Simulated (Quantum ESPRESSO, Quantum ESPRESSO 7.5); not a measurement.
# Rh(111) under a row of overlayers

Wanted: work-function changes of Rh(111) along a row of adsorbates.

Main program and level: Quantum ESPRESSO 7.5; plane-wave DFT, PBE, GBRV ultrasoft pseudopotentials.

The experiments to compare with:

“Anisotropic work function of elemental crystals” (2019, arxiv:1902.07811) quotes from earlier work for Rh (clean (111) face): work function (clean (111) face) 5.46 eV.

### 1. Set-up

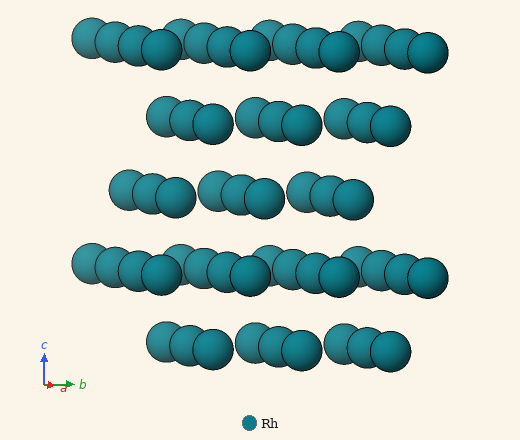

Start, viewed from the side, with the c axis up; rhodium blue. 3×3×1 cells are drawn. Some periodic images of atoms are drawn too.

The cell holds 5 atoms: 5 Rh. Its edges and angles: a = 2.687 Å, b = 2.687 Å, c = 24.776 Å, α = 90.0°, β = 90.0°, γ = 60.0°. It derives from Rh. Vacuum lies along c.

This is the clean slab. Each overlayer is one atom a surface cell, set on the fcc site and held there by symmetry.

This run has no spin polarisation although its electron count is odd. A spin-polarised state was not tried and may lie lower.

### 2. Relaxing the ions, clean face, with nosym = False

A first try, with the settings that serve most slabs.

clean.relax.try.in

```
&control
  prefix = 'clean.relax'
  outdir = './out'
  pseudo_dir = './pseudo'
  nstep = 40
  forc_conv_thr = 0.001
  calculation = 'relax'
/
&system
  ibrav = 0
  nat = 5
  ntyp = 1
  ecutwfc = 40
  ecutrho = 200
  occupations = 'smearing'
  smearing = 'mv'
  degauss = 0.02
/
&electrons
  conv_thr = 1e-07
  mixing_beta = 0.4
  electron_maxstep = 120
  mixing_mode = 'local-TF'
/
&ions
/
ATOMIC_SPECIES
  Rh  102.9055  rh_pbe_v1.4.uspp.F.UPF
CELL_PARAMETERS angstrom
  2.68700576850888 0.00000000000000 0.00000000000000
  1.34350288425444 2.32701525564402 0.00000000000000
  0.00000000000000 0.00000000000000 24.77572409168231
ATOMIC_POSITIONS crystal
  Rh  0.666666666700 0.666666666700 0.322896718191 0 0 0
  Rh  0.000000000000 0.000000000000 0.411448359095 0 0 0
  Rh  0.333333333300 0.333333333300 0.500000000000 0 0 0
  Rh  0.666666666700 0.666666666700 0.588551640905
  Rh  0.000000000000 0.000000000000 0.677103281809
K_POINTS automatic
  12 12 1 0 0 0
```

Command:

```sh
$ OMP_NUM_THREADS=1 mpirun -n 4 pw.x -nk 4 -in clean.relax.try.in > clean.relax.try.out
```

The log of the run:

```text
Program PWSCF v.7.5 starts
[citation notice left out]

     Parallel version (MPI & OpenMP), running on       4 processor cores
     Number of MPI processes:                 4
     Threads/MPI process:                     1

     MPI processes distributed on     1 nodes
[...]
Current dimensions of program PWSCF are:
     Max number of different atomic species (ntypx) = 10
     Max number of k-points (npk) =  40000
     Max angular momentum in pseudopotentials (lmaxx) =  4
     Message from routine setup:
     using ibrav=0 with symmetry is DISCOURAGED, use correct ibrav instead

     K-points division:     npool     =       4
     Subspace diagonalization in iterative solution of the eigenvalue problem:
     a serial algorithm will be used

     G-vector sticks info
     --------------------
     sticks:   dense  smooth     PW     G-vecs:    dense   smooth      PW
     Sum         361     283     91                50119    35679    6739

     Using Slab Decomposition

     bravais-lattice index     =            0
     lattice parameter (alat)  =       5.0777  a.u.
     unit-cell volume          =    1045.4200 (a.u.)^3
     number of atoms/cell      =            5
     number of atomic types    =            1
     number of electrons       =        75.00
     number of Kohn-Sham states=           46
     kinetic-energy cutoff     =      40.0000  Ry
     charge density cutoff     =     200.0000  Ry
     scf convergence threshold =      1.0E-07
     mixing beta               =       0.4000
     number of iterations used =            8  local-TF  mixing
     energy convergence thresh.=      1.0E-04
     force convergence thresh. =      1.0E-03
     Exchange-correlation=  SLA  PW   PBX  PBC
                           (   1   4   3   4   0   0   0)
     nstep                     =           40

[...]
PseudoPot. # 1 for Rh read from file:
     ./pseudo/rh_pbe_v1.4.uspp.F.UPF
     Pseudo is Ultrasoft + core correction, Zval = 15.0
     Generated by new atomic code, or converted to UPF format
     Using radial grid of  969 points,  7 beta functions with:
                l(1) =   0
                l(2) =   0
                l(3) =   1
                l(4) =   1
                l(5) =   2
                l(6) =   2
                l(7) =   2
     Q(r) pseudized with  8 coefficients,  rinner =    1.200   1.200   1.200
                                                       1.200   1.200

     atomic species   valence    mass     pseudopotential
     Rh               15.00   102.90550     Rh( 1.00)

     12 Sym. Ops., with inversion, found ( 6 have fractional translation)

   Cartesian axes

     site n.     atom                  positions (alat units)
[...]
estimated scf accuracy    <       0.94800833 Ry

[...]
iteration # 13     ecut=    40.00 Ry     beta= 0.40
[...]
negative rho (up, down):  3.019E-01 0.000E+00

[...]
total energy              =    -855.88628064 Ry
     estimated scf accuracy    <       0.00000018 Ry

     iteration # 14     ecut=    40.00 Ry     beta= 0.40
[...]
negative rho (up, down):  3.019E-01 0.000E+00

[...]
End of self-consistent calculation

          k = 0.0000 0.0000 0.0000 (  4451 PWs)   bands (ev):

   -40.4355 -40.1929 -39.9396 -39.8583 -39.8583 -39.8296 -39.8296 -39.7845
   -39.7845 -39.5016 -39.4918 -39.4281 -39.4281 -39.4281 -39.4281  -1.0052
    -0.0997   0.5358   0.9227   0.9664   3.4301   3.4983   3.5613   3.5613
     3.6850   3.6850   3.7919   3.7919   3.9416   4.1822   4.1822   4.2235
     4.2235   5.1897   5.6097   5.6097   5.7377   5.7377   6.1895   6.1895
     6.7834   6.7834   6.9746   7.1225   7.1225   7.6288

[...]
the Fermi energy is     6.6203 ev

!    total energy              =    -855.88628063 Ry
     estimated scf accuracy    <       0.00000008 Ry
     smearing contrib. (-TS)   =       0.00048148 Ry
     internal energy E=F+TS    =    -855.88676211 Ry

     The total energy is F=E-TS. E is the sum of the following terms:
     one-electron contribution =   -7947.69146125 Ry
     hartree contribution      =    4001.81525012 Ry
     xc contribution           =    -149.61481636 Ry
     ewald contribution        =    3239.60426537 Ry

     convergence has been achieved in  14 iterations

     negative rho (up, down):  3.019E-01 0.000E+00

     Forces acting on atoms (cartesian axes, Ry/au):

     atom    1 type  1   force =     0.00000000    0.00000000    0.00162165
     atom    2 type  1   force =    -0.00000000    0.00000000   -0.00875436
     atom    3 type  1   force =    -0.00000000    0.00000000    0.00000000
     atom    4 type  1   force =     0.00000000    0.00000000    0.00875436
     atom    5 type  1   force =     0.00000000    0.00000000   -0.00162165

     Total force =     0.008903     Total SCF correction =     0.001171
     SCF correction compared to forces is large: reduce conv_thr to get better values

     BFGS Geometry Optimization
     Energy error            =      6.6E-05 Ry
     Gradient error          =      8.8E-03 Ry/Bohr

     number of scf cycles    =   1
     number of bfgs steps    =   0

     energy             new  =    -855.8862806268 Ry

     new trust radius        =       0.0087543639 bohr
     new conv_thr            =       0.0000001000 Ry

ATOMIC_POSITIONS (crystal)
Rh               0.6666666667        0.6666666667        0.3228967182    0   0   0
Rh               0.0000000000        0.0000000000        0.4114483591    0   0   0
Rh               0.3333333333        0.3333333333        0.5000000000    0   0   0
Rh               0.6666666667        0.6666666667        0.5887386227
Rh               0.0000000000        0.0000000000        0.6770686455

 %%%%%%%%%%%%%%%%%%%%%%%%%%%%%%%%%%%%%%%%%%%%%%%%%%%%%%%%%%%%%%%%%%%%%%%%%%%%%%
     Error in routine checkallsym (1):
     some of the original symmetry operations not satisfied
 %%%%%%%%%%%%%%%%%%%%%%%%%%%%%%%%%%%%%%%%%%%%%%%%%%%%%%%%%%%%%%%%%%%%%%%%%%%%%%

     stopping ...
[the rest left out]
```

It took 41 s on 4 MPI ranks of Arm Neoverse V1, shared host; peak memory 0.58 GiB.

This try failed: “checkallsym (1): some of the original symmetry operations not satisfied”.

The message: “checkallsym (1): some of the original symmetry operations not satisfied”. The slab starts symmetric, and holding atoms on one side alone breaks that symmetry at the first step; without symmetry the check falls away, at the price of more k points.

(Continued in part 2 of 9.)

[Logs are printed without paths, hosts, clocks, repeated set-up lines and the standing remarks that a program may print on its own settings, such as how far it seeks lower states.]

[Hosts, paths, dates, database ids (printed as entryN), source tags and the programs' standing remarks are cut or masked in the printed files.]

[Maps of the electrostatic potential energy from the unnamed code leave out the sawtooth potential of an applied field or a dipole correction, so their vacuum need not be flat; planar profiles and work functions include it.]
